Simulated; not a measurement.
# GaSe (GaSe-type monolayer): spin-orbit coupling beyond the local functionals

Wanted: gaps of GaSe (GaSe-type monolayer) with and without spin-orbit coupling, with cost.

Program: the unnamed code. Level of theory: density functionals with and without spin-orbit coupling, plane waves, PAW. Results are calculated unless marked as measured.

**Experimental background.**

- Gap 3.5 ± 0.05 eV: quasiparticle gap, 1 tetralayer; STS; 77 K; monolayer (MBE grown on bilayer graphene, Se cap removed) on bilayer graphene/SiC(0001) (“Tunable Quasiparticle Band Gap in Few Layer GaSe/graphene Van der Waals Heterostructures”, 2017, arxiv:1707.01288).

- Gap 3.3 eV: optical gap from cathodoluminescence, 1 tetralayer; cathodoluminescence; monolayer (single tetralayer, quoted from earlier work) (quoted in “Tunable Quasiparticle Band Gap in Few Layer GaSe/graphene Van der Waals Heterostructures”, 2017, arxiv:1707.01288).

### Step 1. Set-up

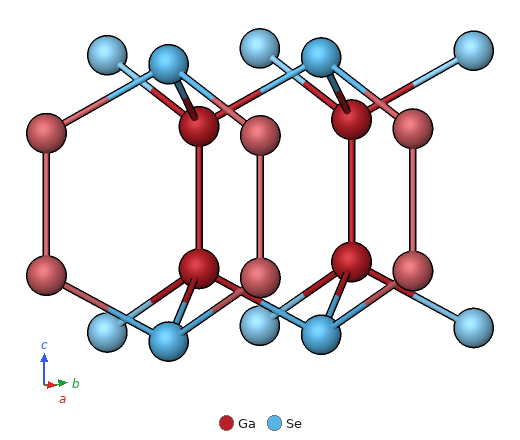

The cell as given, from the side, with the c axis up (gallium red, selenium blue). 1×2×1 cells are drawn. Some periodic images of atoms are drawn too.

The cell holds 4 atoms: 2 Ga and 2 Se. Cell: a = 3.817 Å, b = 3.817 Å, c = 32.634 Å, α = 90.0°, β = 90.0°, γ = 120.0°. Vacuum lies along c.

Structure file:

```cif
data_structure
_symmetry_space_group_name_H-M 'P 1'
_symmetry_Int_Tables_number 1
_cell_length_a 3.8169
_cell_length_b 3.8169
_cell_length_c 32.6337
_cell_angle_alpha 90.000
_cell_angle_beta 90.000
_cell_angle_gamma 120.000
_cell_volume 411.73
loop_
_atom_site_label
_atom_site_type_symbol
_atom_site_fract_x
_atom_site_fract_y
_atom_site_fract_z
_atom_site_occupancy
Ga1 Ga 0.33333 0.66667 0.37489 1
Ga2 Ga 0.33333 0.66667 0.29925 1
Se3 Se 0.66667 0.33333 0.41077 1
Se4 Se 0.66667 0.33333 0.26338 1
```

The structure was relaxed with PBE. The runs that relaxed it are not among those shown. The default PAW set here is soft_2. Its files were made with PBE. The Coulomb interaction is cut off across the vacuum.

### Step 2. HSE06, 6×6×1 mesh

This step: DFT, HSE06, plane waves, PAW.

input.yaml reads:

```yaml
crystal:
  lattice:
    - [3.8168664122, 0.0, 0.0]
    - [-1.9084332061, 3.3055032758, 0.0]
    - [0.0, 0.0, 32.6337119992]
  atoms:
    - { symbol: Ga, position: [0.3333333333, 0.6666666667, 0.3748946219] }
    - { symbol: Ga, position: [0.3333333333, 0.6666666667, 0.2992548589] }
    - { symbol: Se, position: [0.6666666667, 0.3333333333, 0.4107674101] }
    - { symbol: Se, position: [0.6666666667, 0.3333333333, 0.2633820707] }
  periodic: [true, true, false]
kpoints:
  mp_grid: { grid: [6, 6, 1] }
  band_path:
    path:
      - [0.0, 0.0, 0.0]
      - [0.5, 0.0, 0.0]
      - [0.3333333333, 0.3333333333, 0.0]
      - [0.0833333333, 0.0833333333, 0.0]
    npoints: 1
hamiltonian:
  xc: hse06
scf:
  occupations: { method: fixed }
  n_extra_bands: 5
output:
  eigenvalues: true
```

Started as:

```
$ dft run input.yaml --threads 2 --pin off --max-ram 92160MiB --backend cuda --events-out ev --progress --plain --runs-dir out --devices 1 --max-vram 13GiB  # rebuilt from the run's record
```

Numbers of over 12 decimals in the logs are rounded to 6 here.

Output:

```text
scf.n_extra_bands = 5 over 29 filled bands (N_el = 58.0): the run solves 34 bands
GPUs: using 1 of 1 available (devices: 1).
Engine: dft, x86_64-unknown-linux-gnu
Pseudopotentials: kind: paw
Pseudopotential: Ga, paw, valence charge 13, recommended cutoff 420 eV (normal), Ga.paw
Pseudopotential: Se, paw, valence charge 16, recommended cutoff 420 eV (normal), Se.paw
Functional definition: HSE06
  parameter a = 0.25
  parameter omega = 0.11/bohr
  exchange = pbe_x - a*pbe_x_sr(omega) + a*exact_x_sr(omega)
  correlation = pbe_c
davidson cushion auto → on  (no smearing: the cushion is to keep the highest requested band from converging to the state above it; pin scf.eigensolver.cushion to override)
device memory: the entry about to start is reckoned to put 2.7 GiB on a device that reports 72.1 GiB free (of which the cap on the GPU budget leaves the run 13.0 GiB)
GPU FFT provider: cuFFT
GPU libraries: cuBLAS 13.8.2, cuFFT 12.4.0, cuSOLVER 12.3.4
Crystal: 4 atoms, lattice volume = 411.729 Å³
Basis set: ecut = 420 eV, 8029 PW (Γ)
Bands: 34, of which v1, the nominal top of the filled ones, is band 29 counted from 1 (28 counted from 0)
Symmetry: 12 space group operations
Space group: P-6m2 (ITA 187), of the structure as read, at distance tolerance 7.4e-5 Å
k-points: 7 of 36 (time reversal used)
Non-local potential: Ga, projectors of the file, l = 0: 2, l = 1: 2, l = 2: 3, l = 3: 1
Non-local potential: Se, projectors of the file, l = 0: 2, l = 1: 2, l = 2: 3, l = 3: 1
PAW form: soft (Blöchl's): semilocal exchange-correlation on the pseudo side does not see the compensation charge
PAW frozen core: Ga, regenerated for the run's functional, and the local potential with it (the file was generated under x = pbe(κ = 0.804, μ = 0.219515), c = pbe(β = 0.066725))
PAW frozen core: Se, regenerated for the run's functional, and the local potential with it (the file was generated under x = pbe(κ = 0.804, μ = 0.219515), c = pbe(β = 0.066725))
PAW one-centre angular grid: Ga, 590 points (default); XC on 64 Gauss nodes
PAW one-centre angular grid: Se, 590 points (default); XC on 64 Gauss nodes
Initial density: superposition of atomic densities (neutral atoms: chi_scale 0, normalization atom), corrected by the library's trained network
Initial wavefunctions: pseudopotential atomic-orbital guess
GPU buffer pool allocated for 164025 grid points (all kernels)
GPU transforms: local potential and band sums: pruned to the plane-wave sphere, on 25×25×225
Functional: x = pbe(κ = 0.804, μ = 0.219515), c = pbe(β = 0.066725), warm-up for x = pbe(κ = 0.804, μ = 0.219515) + 0.25 (exact − pbe) at short range (hse, ω = 0.207870 Å⁻¹), c = pbe(β = 0.066725); HSE06 as pw.x's `hse` composes it (authors' and Libxc's form: `xc: wpbeh`)
[...]
Frozen-core exchange: fock
SCF iter   1: F=—  HF=-18510.633754 eV  |F-HF|=—  |Δ(HF+E_count)|=         —  Δρ=3.69e-5  dr2=1.63e-5  ethr=1.41e-6  ⟨swp⟩=2.9  Hψ=542  notcnv=0
preconditioner: auto → none  [insulator: Δε(μ)=2.701 eV  Ē_g=16.458 eV  n_scr=50 (ndim 8)  ℏωp=11.3 eV  f_vac=0.743]
iter 2 solved again at ethr=1.19e-9 eV; its pass at ethr=2.15e-8 eV (dr2=6.91e-7 eV) is discarded
SCF iter   2: F=—  HF=-18510.633754 eV  |F-HF|=—  |Δ(HF+E_count)|=   5.37e-7  Δρ=1.62e-5  dr2=1.11e-6  ethr=1.19e-9  ⟨swp⟩=2.0  Hψ=1378  notcnv=0
SCF iter   3: F=—  HF=-18510.633756 eV  |F-HF|=—  |Δ(HF+E_count)|=   1.87e-6  Δρ=6.13e-6  dr2=2.11e-7  ethr=1.19e-9  ⟨swp⟩=4.9  Hψ=872  notcnv=0  defer=2
SCF iter   4: F=-18510.633756 eV  HF=-18510.633756 eV  |F-HF|=1.63e-8  |Δ(HF+E_count)|=   5.85e-8  Δρ=1.08e-6  dr2=2.35e-8  ethr=2.34e-10  ⟨swp⟩=3.0  Hψ=599  notcnv=0
SCF 3 converged in 4 iterations: F = -18510.633756 eV  dr2 = 2.35e-8
hybrid outer 2: dexx = +2.291e-6 eV, tail = 1.66e-7 eV, Δε = 4.85e-3 eV (about 2.57e-4 eV left of the loop's levels)
device memory: the entry about to start is reckoned to put 1.5 GiB on a device that reports 67.6 GiB free (of which the cap on the GPU budget leaves the run 13.0 GiB)
NSCF: frozen V_eff on 4 k-points
hybrid SCF converged: 2 outer / 12 inner (+4 warm-up), last move |dexx| = 2.29e-6 eV, tail = 1.66e-7 eV
Stability not checked: this state was not tested for a lower state beside it, because the functional holds exact exchange (a hybrid, or Hartree-Fock), whose exchange loop this test does not read (fock_operator; see scf.lower_state_search)
Free energy (F): -18510.633756 eV
Frozen-core exchange: fock
Harris-Foulkes:  -18510.633756 eV  (|F-HF|=1.63e-8)
Internal energy: -18510.633756 eV  (E = F + TS)
E sigma→0 (E₀):  -18510.633756 eV
Fermi energy:    -6.373273 eV
--- Per-component energies (eV) ---
  E_band       = -1814.711905
  E_kinetic    = 462.677948
  E_local      = -150066.967641  (includes V_loc(G=0)·N_el)
  E_nonlocal   = -340.197229
  E_hartree    = 74499.567992
  E_xc         = -277.004589
  E_vxc        = -248.283711  (∫ρ·V_xc dr)
  E_exx        = -232.474110  (= α·E_x^exact, valence–valence)
  E_paw        = -7639.830753  (= ΣΔE_a)
  E_vpaw       = -156.128782  (= ΣTr[D̂ρ^β])
  E_aug_tail   = -0.001389  (compensation charges beyond the density's cutoff)
  E_ewald      = 65085.513482
  E_core_change = -1.917467  (= ΣΔE_core)
  E_smearing   = -0.000000  (= −TS)
  E_closure    = -0.000000  (closes the sum)
  Σ components = -18510.633756   (vs F -18510.633756, Δ=0.00e0)
--- Band table (eV; the first three rows and the last of 7) ---
  k-point 0: bands = [... 25 lower, -7.0757, -6.9419, -6.9419, -6.4346, -3.6721, -2.6707, -0.7715, -0.7715, ... 1 higher]
  k-point 1: bands = [... 25 lower, -8.3177, -7.4966, -7.3182, -6.3733, -2.5604, -2.2585, -0.8618, -0.3437, ... 1 higher]
  k-point 2: bands = [... 25 lower, -8.5125, -8.1677, -7.9331, -6.9513, -3.1911, -2.8794, -0.6971, -0.5864, ... 1 higher]
  k-point 6: bands = [... 25 lower, -10.0454, -8.6640, -7.9863, -7.9235, -3.0718, -2.1630, -0.8639, 0.0852, ... 1 higher]
  the weakly bound empty levels are not read free of the cell's end (exact_exchange)
```

Run time: 29 s. Hardware: 1 × NVIDIA H100 80GB HBM3 (shared by 6 runs) with 2 threads of AMD EPYC 7R13 (Zen 3), shared host; peak memory 1.9 GiB; 29 s of CPU time.

The column dr2 measures how far the density is from self-consistency, as an energy; F and HF (Harris–Foulkes) agree once it is small.

This step gave:

```
gap                     : 2.679 eV
valence top at          : k = (0.083, 0.083, 0.000)
conduction bottom at    : Γ
least direct gap        : 2.763 eV
exact-exchange fraction : 0.25
```

The gap is indirect, with the least direct gap 0.08 eV higher.

### Step 3. HSE06+SOC, 6×6×1 mesh

Spin-orbit coupling can split or shift the edges; a non-collinear run measures by how much.

This step: DFT, HSE06 with spin-orbit coupling, plane waves, PAW.

input.yaml, as its differences from that of step 2:

```diff
@@ -24,3 +24,6 @@
   occupations: { method: fixed }
-  n_extra_bands: 5
+  n_extra_bands: 10
+magnetization:
+  noncollinear: true
+  spin_orbit: true
 output:
```

Output:

```text
[...]
GPUs: using 1 of 1 available (devices: 1).
[...]
non-collinear run that drives no moment, with spin-orbit: no starting moment large enough to seed its density (crystal.atoms[].spin), no starting occupations that ask for one, no magnetisation constraint and no magnetic field, so the semilocal B_xc is pinned to zero
[...]
GPU FFT provider: cuFFT
GPU libraries: cuBLAS 13.8.2, cuFFT 12.4.0, cuSOLVER 12.3.4
Crystal: 4 atoms, lattice volume = 411.729 Å³
Basis set: ecut = 420 eV, 8029 PW (Γ)
Bands: 68, of which v1, the nominal top of the filled ones, is band 58 counted from 1 (57 counted from 0)
Symmetry: 12 space group operations + 12 with time reversal
[...]
k-points: 7 of 36 (time reversal used)
Projection manifold: j_resolved (fully-relativistic pseudo-atomic orbitals)
[...]
GPU buffer pool allocated for 164025 grid points (all kernels)
[...]
SCF iter   6: F=-18507.050463 eV  HF=-18507.050501 eV  |F-HF|=3.80e-5  |Δ(HF+E_count)|=   1.53e-4  Δρ=2.16e-4  dr2=8.61e-5  dr2_m=0.00e0 (ungated)  ethr=8.76e-7  |M|=0.00e0 ∫|m|=0.00e0 μB  |m|>n=0.0e0 m-floor=0.0e0 τ_xc=0.0e0  ⟨swp⟩=4.4  Hψ=1577  notcnv=0  defer=2
SCF 1 stopped early in 6 iterations: F = -18507.050463 eV  dr2 = 8.61e-5
[...]
GPU FFT provider: cuFFT
GPU libraries: cuBLAS 13.8.2, cuFFT 12.4.0, cuSOLVER 12.3.4
Projection manifold: j_resolved (fully-relativistic pseudo-atomic orbitals)
[...]
GPU buffer pool allocated for 164025 grid points (all kernels)
[...]
Frozen-core exchange: fock
SCF iter   1: F=—  HF=-18507.827490 eV  |F-HF|=—  |Δ(HF+E_count)|=         —  Δρ=6.07e-3  dr2=7.34e-2  dr2_m=0.00e0 (ungated)  ethr=1.48e-6  |M|=0.00e0 ∫|m|=0.00e0 μB  |m|>n=0.0e0 m-floor=0.0e0 τ_xc=0.0e0  β_m=0.30  ⟨swp⟩=10.7  Hψ=2695  notcnv=0
[...]
SCF iter   6: F=-18507.807344 eV  HF=-18507.807353 eV  |F-HF|=8.78e-6  |Δ(HF+E_count)|=   2.55e-4  Δρ=6.84e-5  dr2=1.65e-5  dr2_m=0.00e0 (ungated)  ethr=4.83e-8  |M|=0.00e0 ∫|m|=0.00e0 μB  |m|>n=0.0e0 m-floor=0.0e0 τ_xc=0.0e0  ⟨swp⟩=5.1  Hψ=1720  notcnv=0
SCF 2 stopped early in 6 iterations: F = -18507.807344 eV  dr2 = 1.65e-5
[...]
hybrid outer 1: dexx = +2.186e-2 eV, tail = 1.95e-4 eV
GPU FFT provider: cuFFT
GPU libraries: cuBLAS 13.8.2, cuFFT 12.4.0, cuSOLVER 12.3.4
Projection manifold: j_resolved (fully-relativistic pseudo-atomic orbitals)
GPU buffer pool allocated for 164025 grid points (all kernels)
[...]
Frozen-core exchange: fock
SCF iter   1: F=—  HF=-18507.807436 eV  |F-HF|=—  |Δ(HF+E_count)|=         —  Δρ=3.21e-5  dr2=7.09e-6  dr2_m=0.00e0 (ungated)  ethr=1.68e-6  |M|=0.00e0 ∫|m|=0.00e0 μB  |m|>n=0.0e0 m-floor=0.0e0 τ_xc=0.0e0  β_m=0.30  ⟨swp⟩=3.1  Hψ=1078  notcnv=0
[...]
SCF iter   5: F=-18507.807440 eV  HF=-18507.807440 eV  |F-HF|=4.49e-9  |Δ(HF+E_count)|=   6.63e-9  Δρ=1.45e-6  dr2=4.34e-8  dr2_m=0.00e0 (ungated)  ethr=9.45e-12  |M|=0.00e0 ∫|m|=0.00e0 μB  |m|>n=0.0e0 m-floor=0.0e0 τ_xc=0.0e0  ⟨swp⟩=3.9  Hψ=2565  notcnv=0
SCF 3 converged in 5 iterations: F = -18507.807440 eV  dr2 = 4.34e-8
[...]
NSCF: frozen V_eff on 4 k-points
[...]
Magnetization: |M| = 0.0000 μB,  M = (+0.0000, +0.0000, +0.0000) μB
Absolute magnetization: 0.0000 μB (∫|m|)
  site 0: m = (+0.0000, +0.0000, +0.0000) μB, |m| = 0.0000 μB  (R = 1.02 Å)
  site 1: m = (+0.0000, +0.0000, +0.0000) μB, |m| = 0.0000 μB  (R = 1.02 Å)
  site 2: m = (+0.0000, +0.0000, +0.0000) μB, |m| = 0.0000 μB  (R = 1.03 Å)
  site 3: m = (+0.0000, +0.0000, +0.0000) μB, |m| = 0.0000 μB  (R = 1.03 Å)
Free energy (F): -18507.807440 eV
Frozen-core exchange: fock
[...]
Internal energy: -18507.807440 eV  (E = F + TS)
E sigma→0 (E₀):  -18507.807440 eV
Fermi energy:    -6.354824 eV
[...]
--- Band table (eV; the first three rows and the last of 7) ---
  k-point 0: bands = [... 54 lower, -6.7857, -6.7857, -6.3831, -6.3831, -3.6692, -3.6692, -2.6703, -2.6703, ... 6 higher]
  k-point 1: bands = [... 54 lower, -7.3205, -7.3205, -6.3548, -6.3548, -2.5591, -2.5591, -2.2582, -2.2582, ... 6 higher]
  k-point 2: bands = [... 54 lower, -7.9408, -7.9408, -6.9381, -6.9381, -3.1907, -3.1907, -2.8768, -2.8768, ... 6 higher]
  k-point 6: bands = [... 54 lower, -8.0885, -7.9333, -7.9107, -7.8836, -3.0889, -3.0499, -2.2311, -2.0980, ... 6 higher]
  the weakly bound empty levels are not read free of the cell's end (exact_exchange)
```

It took 1.8 min on 1 × NVIDIA H100 80GB HBM3 (shared by 6 runs) with 2 threads; peak memory 2.8 GiB; 2.5 min of CPU time.

Numbers from this step:

| Property | Result |
| --- | --- |
| gap | 2.655 eV |
| valence top at | k = (0.083, 0.083, 0.000) |
| conduction bottom at | Γ |
| least direct gap | 2.714 eV |
| exact-exchange fraction | 0.25 |

The gap stands −0.02 eV against HSE06.

### Step 4. Together

Times are wall times on 1 × NVIDIA H100 80GB HBM3 (shared by 6 runs) with 2 threads of AMD EPYC 7R13 (Zen 3), shared host, good to a factor of about two.

```csv
level,gap (eV),with coupling (eV),change (eV),time,with coupling
HSE06,2.68,2.66,−0.02,29 s,1.8 min
```

### Step 5. What came out

```json
{
  "HSE06": "2.68 eV",
  "HSE06+SOC": "2.66 eV"
}
```

Spin-orbit coupling changes the gap by −0.02 eV and the least direct gap by −0.05 eV. Against experiment, by HSE06+SOC: the gap of 2.66 eV lies −0.84 eV from the measured 3.5 ± 0.05 eV (electronic, 77 K, on bilayer graphene/SiC(0001), 2017); the direct gap of 2.71 eV lies −0.59 eV from the measured 3.3 eV (exciton, quoted 2017). An exciton line or allowed optical edge lies below the quasiparticle gap by the binding energy; a forbidden edge can push the onset above it. The computed sheet is free-standing; a substrate or cover screens it further and lowers both gap and binding, while the exciton line moves little. The lattice is static and excitons are left out.

[Paths, hosts, dates, memory and timing lines, banners, echoed tables and standing remarks are left out of the program output.]

[Logs are printed without paths, hosts, clocks, repeated set-up lines and the standing remarks that a program may print on its own settings, such as how far it seeks lower states.]

[Runs of the session that timed out or met a known fault of the program may be left out.]

[Cells called generated may have been cut or substituted from an entry of the Crystallography Open Database or the Materials Project.]

[Hosts, paths, dates, database ids (printed as entryN), source tags and the programs' standing remarks are cut or masked in the printed files.]
